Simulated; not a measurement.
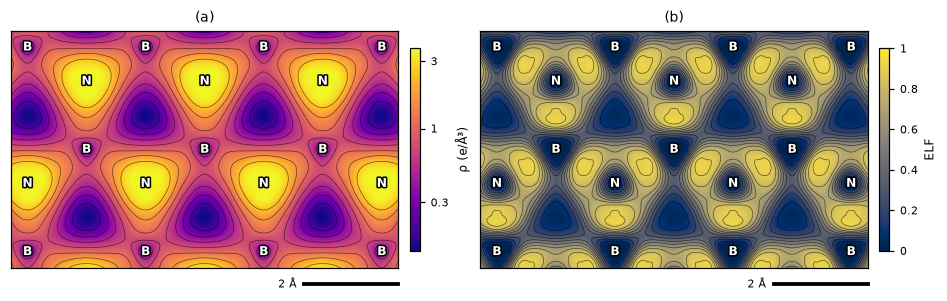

Figure 1: BN. (a) valence pseudo-density; (b) ELF on the (001) plane of the calculation cell.

Space group P6₃mc; a point of a scan over the structure, not its minimum; not relaxed (largest force 1.2 eV/Å); PAW files of the earlier set (soft_1).

Computed with an electronic-structure code, DFT PBE, scalar-relativistic, plane waves, PAW.

```
CELL_PARAMETERS angstrom
2.51162 0.00000 0.00000
0.00000 4.35025 0.00000
0.00000 0.00000 8.42037
ATOMIC_POSITIONS crystal
B 0.00000 0.33333 0.24401
B 0.50000 0.83333 0.24401
B 0.50000 0.16667 0.74401
B 0.00000 0.66667 0.74401
N 0.00000 0.33333 0.75462
N 0.50000 0.83333 0.75462
N 0.50000 0.16667 0.25462
N 0.00000 0.66667 0.25462
```

Interpret the plot.

- Atoms in the plane: B and N.
- B–N (1.45 Å): the density is about 1.8 e/Å³ at the midpoint; the ELF peaks at about 0.95 between the atoms; a polar covalent bond.
- Between the atoms the lowest density in this plane is 0.14 e/Å³.

Metal or insulator at this level of theory?

It is gapped, with a Kohn–Sham gap of 4.3 eV on the k-point mesh (the band edges may lie off the mesh, which would make the gap smaller).

Time and hardware: the PBE single point behind this (8 atoms in its input) needed 24 s on 2 threads of Arm Neoverse N1, with a peak memory of 0.44 GiB. The command was `dft run input.yaml --threads 2 --pin off --max-ram 4096MiB --backend cpu --events-out ev --progress --plain --runs-dir out`. The host was shared with other jobs. The program was a development build.
